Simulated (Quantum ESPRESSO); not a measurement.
# LiF: infrared lines

Griceite (LiF, space group Fm3̄m, No. 225); a = 3.905 Å. Zone-centre modes computed with LDA in Quantum ESPRESSO (a plane-wave cutoff of 1143 eV and 8 × 8 × 8 k-points), at the computed lattice constants. Each line is drawn with a width of 12 cm⁻¹, chosen for the plot; the lines are those of transverse modes, and the longitudinal ones of polar modes lie higher.

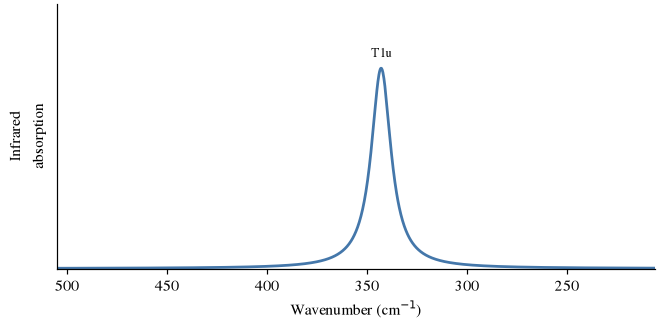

With two atoms in the primitive cell there are 3 optical modes. The two transverse ones lie at 342.8 cm⁻¹; the longitudinal one is lifted by its electric field.

Wall times in the study that this comes from, which may hold more runs than are used here (LDA, LiF, 2 atoms, k-mesh 8×8×8, cutoff 84 Ry), on shared hosts:

| program | run | hardware | wall time |
| --- | --- | --- | --- |
| Quantum ESPRESSO's pw.x | SCF | 2 MPI ranks of Intel Xeon Platinum 8375C at 2.90GHz (Ice Lake) | 2.5 s |
| Quantum ESPRESSO's ph.x | phonons by linear response | 2 MPI ranks of Intel Xeon Platinum 8375C at 2.90GHz (Ice Lake) | 62 s |
| Quantum ESPRESSO's dynmat.x | zone-centre modes, IR and Raman | 1 thread of Intel Xeon Platinum 8375C at 2.90GHz (Ice Lake) | 0.61 s |

Each time is that of one step. Some steps read the files of earlier runs, which need not all be listed here.

[This study's Quantum ESPRESSO runs used a patched development version (8.0dev).]
